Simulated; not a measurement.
# C_Zn (0) in a 54-atom cell of ZnS (F-43m), part 2 of 2

How does the lattice of ZnS (F-43m) respond to C_Zn at charge 0, and which states lie at the filling edge? The model is a cell of 54 host atoms with 1 Zn taken out and 1 C put in.

Plane-wave PAW DFT, r2SCAN; relaxation and single points of a defect supercell.

So far: The structure; Geometry, r2SCAN.

### Step 3. Single point

Level of this step: plane-wave PAW DFT, r2SCAN; single point of a neutral defect supercell on the structure relaxed with r2SCAN; PAW set soft_1.

Defect states can disperse in a cell of this size, so the energy is taken again at a 2×2×2 shifted mesh, on the relaxed structure. This run also reports how far each state near the gap is spread.

The sampling is now a 2×2×2 shifted mesh.

The input, q0.point/input.yaml:

```yaml
crystal:
  checkpoint: "../q0.relax.run"
  host: checkpoint
basis:
  ecutwfc: 500
  xc_grid: 2
hamiltonian:
  xc: r2scan
  pseudopotentials: { kind: paw, paw: { folder: soft_1 } }
kpoints:
  mp_grid: { grid: [2, 2, 2], shift: [0.5, 0.5, 0.5] }
scf:
  occupations: { method: fermi_dirac, width: 0.01 }
  max_iter: 80
output:
  forces: true
  eigenvalues: true
  charged_corrections:
    epsilon: 6.09
    static_epsilon: 9.21
    defect_position: [0.666667, 0.333333, 0.666667]
  eigenstates: { localisation: true }
  populations: true
  band_densities: [{ bands: [v1, v1] }, { bands: [c1, c1] }]
  write_density: true
  write_potential: true
  volumetric_format: npy
  elf: true
checkpoint:
  read: "../q0.relax.run"
  write: "../q0.point.run"
  compress: false
  write_wavefunctions: false
  write_every: 100000
```

Run with:

```
dft run input.yaml --threads 4 --pin off --max-ram 15073MiB --backend cpu --events-out ev --progress --plain --runs-dir out
```

Numbers of over 12 decimals in the logs are rounded to 6 here.

The log of the run:

```text
[...]
crystal.checkpoint: the structure is that of <dir>, a `relax` run, at its step 6: its result, under r2scan at a charge of 0 e; 54 atoms read, 0 with a starting moment; crystal.structure_sha256 for this input is
[...]
Crystal: 54 atoms, lattice volume = 1057.178 Å³
Basis set: ecut = 500 eV, 26813 PW (Γ), exchange–correlation on 180×180×180 points (8 copies of the dense FFT grid, shifted against one another)
Bands: 293, of which v1, the nominal top of the filled ones, is band 239 counted from 1 (238 counted from 0)
Symmetry: 1 space group operations
[...]
k-points: 4 of 8 (time reversal used)
[...]
Stability of the state it starts from, as read at its close in the unpolarized treatment: not read negative (Ritz values of 1 − χ₀K, real part plus size of imaginary part, from 1.0 to 1.2, by its mixing steps under no symmetry)
[...]
SCF iter   8: F=-111221.919964 eV  HF=-111221.919964 eV  |F-HF|=9.58e-9  |Δ(HF+E_count)|=   2.53e-7  Δρ=1.81e-6  dr2=4.02e-8  dr2_τ=1.79e-9  ethr=2.09e-11  ⟨swp⟩=19.2  Hψ=13096  notcnv=0
SCF 1 converged in 8 iterations: F = -111221.919964 eV  dr2 = 4.02e-8
[...]
SCF converged after 8 iterations
Free energy (F): -111221.919964 eV
[...]
Internal energy: -111221.919964 eV  (E = F + TS)
E sigma→0 (E₀):  -111221.919964 eV
Fermi energy:    7.425274 eV
[...]
--- Forces (eV/Å), atoms counted from 1 ---
  atom   1  Zn     0.03333394     0.02466252     0.02610614
  atom   2  S     -0.01783734    -0.04512287    -0.01490526
  [... 8 atoms left out ...]
  atom  11  Zn     0.01258175     0.01468421     0.01323055
  [... 10 atoms left out ...]
  atom  22  S     -0.24480809    -0.23389074    -0.24068995
  [... 1 atom left out ...]
  atom  24  S      0.12514236     0.11767377    -0.00613349
  [... 3 atoms left out ...]
  atom  28  S      0.11710769    -0.00138532     0.12087275
  atom  29  Zn    -0.00150428     0.05141509     0.05095017
  [... 10 atoms left out ...]
  atom  40  S     -0.00771346     0.11514125     0.12314334
  atom  41  Zn     0.05191777    -0.00428402     0.05189250
  [... 1 atom left out ...]
  atom  43  Zn     0.01147347     0.01050532     0.01637864
  [... 1 atom left out ...]
  atom  45  Zn     0.05003593     0.04675552    -0.00620291
  [... 1 atom left out ...]
  atom  47  C     -0.00883945    -0.00344032    -0.01225284
  [... 7 atoms left out ...]
  max |Σ_I F_I| component: 3.55e-4 eV/Å
--- Band table (eV) ---
[...]
[... further k-points left out ...]
--- Löwdin populations: 54 sites ---
  site symbol       q [e]
     0     Zn     10.6755
     1      S      7.1275
  [... 8 atoms left out ...]
    10     Zn     10.6824
  [... 10 atoms left out ...]
    21      S      6.6157
  [... 1 atom left out ...]
    23      S      6.7761
  [... 3 atoms left out ...]
    27      S      6.7958
    28     Zn     10.6850
  [... 10 atoms left out ...]
    39      S      6.7791
    40     Zn     10.6849
  [... 1 atom left out ...]
    42     Zn     10.6825
  [... 1 atom left out ...]
    44     Zn     10.6851
  [... 1 atom left out ...]
    46      C      4.2904
  [... 7 atoms left out ...]
  spilling = 0.010538 (of n_electrons = 478.000000)
--- Band densities, each state counted as filled ---
  window                                       electrons  max residual (eV)  cut levels
  bands: [v1, v1]                               2.000000             3.4e-9           0
  bands: [c1, c1]                               2.000000             2.2e-4           0
```

The job ended after 2.6 min (4 threads of Arm Neoverse V2, shared host; peak memory 7 GiB; 9.8 min of CPU time).

Under r2SCAN at a 2×2×2 shifted mesh the largest force component on this structure is 0.24 eV/Å, so it isn't at rest in these settings.

States next to the filling edge at the first k-point, on the run's own zero (eigenstates.tsv). The participation number counts the atoms that a state is spread over, of 54; bands count from 0.

```tsv
spin	band	energy (eV)	occupation	participation	largest share on	share
both	233	4.880	2.00	40.7	S48	0.04
both	234	4.966	2.00	41.0	S54	0.04
both	235	4.966	2.00	40.7	S44	0.04
both	236	5.381	2.00	40.4	S8	0.04
both	237	5.382	2.00	40.6	S50	0.04
both	238	6.218	2.00	8.9	C47	0.19
both	239	8.425	0.00	5.3	C47	0.39
both	240	8.477	0.00	5.4	C47	0.39
both	241	8.636	0.00	43.3	C47	0.06
both	242	8.898	0.00	13.4	C47	0.21
both	243	9.419	0.00	44.7	Zn19	0.03
```

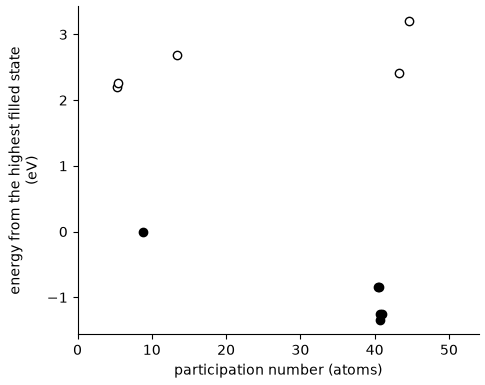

States next to the filling edge at the first k-point: energy against spread. Filled marks are occupied, open marks empty.

Under r2SCAN at the first k-point of a 2×2×2 shifted mesh, the highest filled state is spread over 9 of 54 atoms, and the lowest empty one, 2.21 eV above it, is spread over 5 of 54 atoms.

Löwdin populations of the atoms near the centre, and their excess over far atoms of the same element, which can also hold differences between inequivalent host sites (the log counts sites from 0):

```tsv
atom	distance from the centre (Å)	electrons	excess
C47	0.01	4.290	-
S22	2.01	6.616	-0.517
S24	2.24	6.776	-0.356
S40	2.24	6.779	-0.353
S28	2.28	6.796	-0.336
Zn41	3.75	10.685	0.009
Zn29	3.75	10.685	0.009
Zn45	3.75	10.685	0.009
```

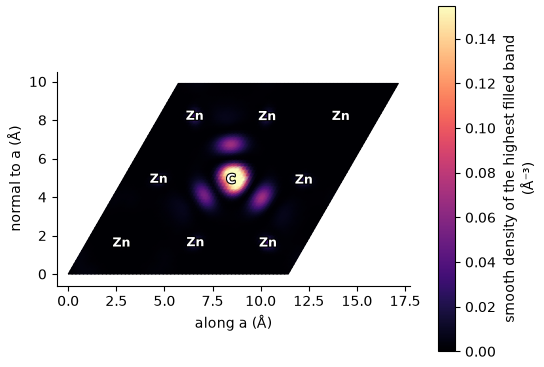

Smooth density of the highest filled band in the ac plane at fractional y = 0.333, through the centre, with atoms of Zn and C within 0.45 Å of it.

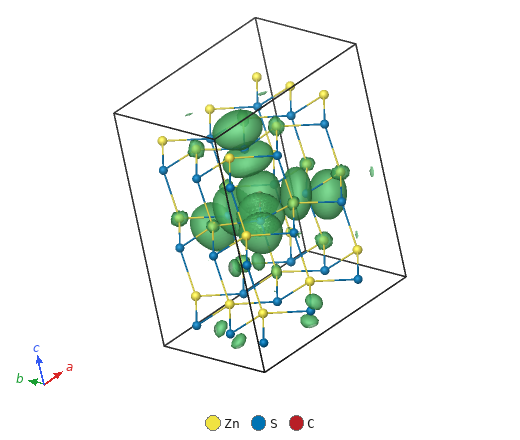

Surface of smooth density of the highest filled band = 0.0099 Å⁻³, which holds about 70 % of the integral of its size.

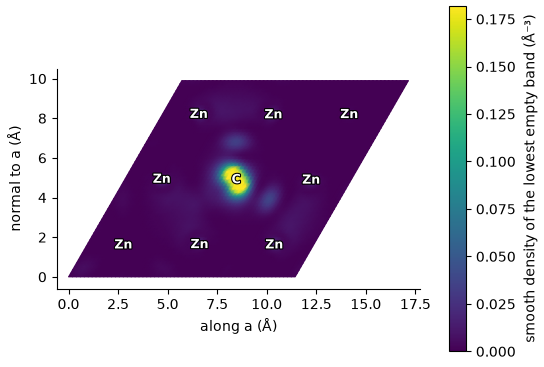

Smooth density of the lowest empty band in the ac plane at fractional y = 0.333, through the centre, with atoms of Zn and C within 0.45 Å of it.

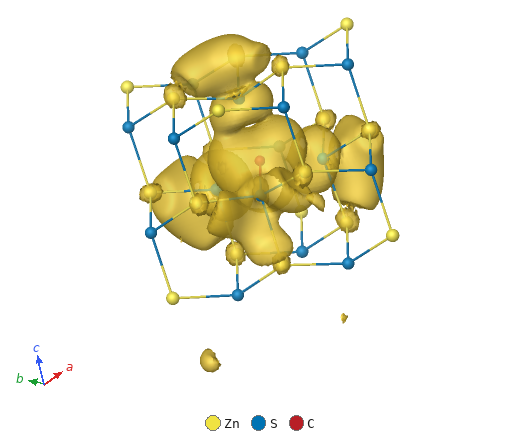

Surface of smooth density of the lowest empty band = 0.0056 Å⁻³, which holds about 70 % of the integral of its size. Atoms within 5.5 Å of the centre are drawn.

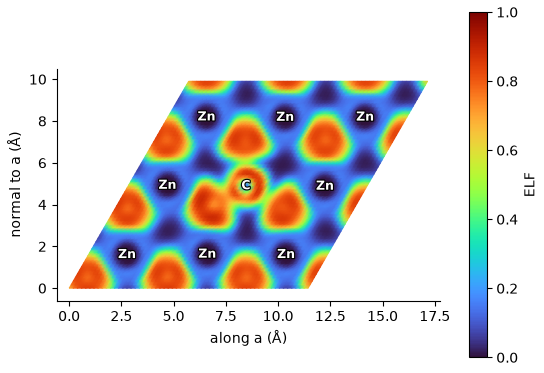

ELF in the ac plane at fractional y = 0.333, through the centre, with atoms of Zn and C within 0.45 Å of it. It is the smooth field of the valence electrons, not physical close to the nuclei.

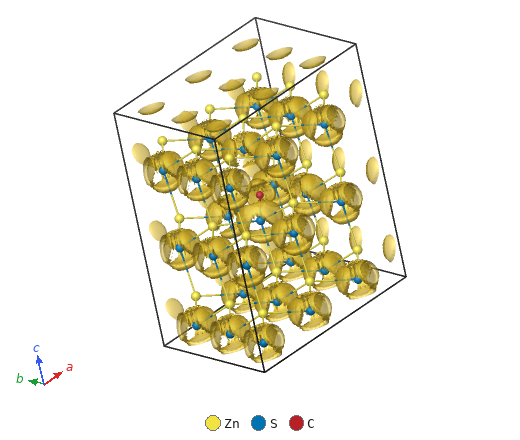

Surface of ELF = 0.83.

### Step 4. Outcome

| Quantity | Value |
| --- | --- |
| charge | 0 |
| total moment | none, the run has no spin polarisation |
| energy gained in the first finished relaxation of this state as set up | 0.81 eV, from the randomly displaced start |
| largest displacement from the ideal sites | 0.32 Å |
| neighbours of C47 | S 2.02, S 2.24, S 2.24, S 2.27, Zn 3.75, Zn 3.75, Zn 3.76, Zn 3.76, Zn 3.76, Zn 3.76, Zn 3.80, Zn 3.80, Zn 3.80, Zn 3.80 Å |
| move of C47 off its site | 0.01 Å |
| highest filled state at the first k-point | spread over 9 of 54 atoms |
| lowest empty state at the first k-point | 2.21 eV above it, spread over 5 of 54 atoms |

At charge 0 the cell relaxes by 0.81 eV from its start (a figure that depends in part on that start) in its first finished relaxation; after the last one (r2SCAN) atoms stand up to 0.32 Å from the ideal sites; at the first k-point the highest filled state is spread over 9 of 54 atoms and the lowest empty one lies 2.21 eV above it. place-levels (r2SCAN) holds charge 0 at 0 μB, and puts (+1/0) at 1.73 eV (no change of the lowest state) and (0/−1) at 1.44 eV (no change of the lowest state) above the valence top, with a gap of 2.70 eV. The energy fell by 0.813 eV from the randomly displaced start; against the sites as typed, S22 ends farthest off, by 0.32 Å, once the mean shift is taken out. Limits: r2SCAN makes the gap too small and tends to spread out bound carriers; force components of up to 0.24 eV/Å remain in a run at the final settings.

[Logs are printed without paths, hosts, clocks, repeated set-up lines and the standing remarks that a program may print on its own settings, such as how far it seeks lower states.]

[Hosts, paths, dates, database ids (printed as entryN), source tags and the programs' standing remarks are cut or masked in the printed files.]

[A defect's name tells the site on which it was built; relaxed atoms can leave that site.]

[For some hosts the program warned that the k-mesh of the response run may be too coarse for force constants and the static dielectric constant; such warnings are not shown here.]
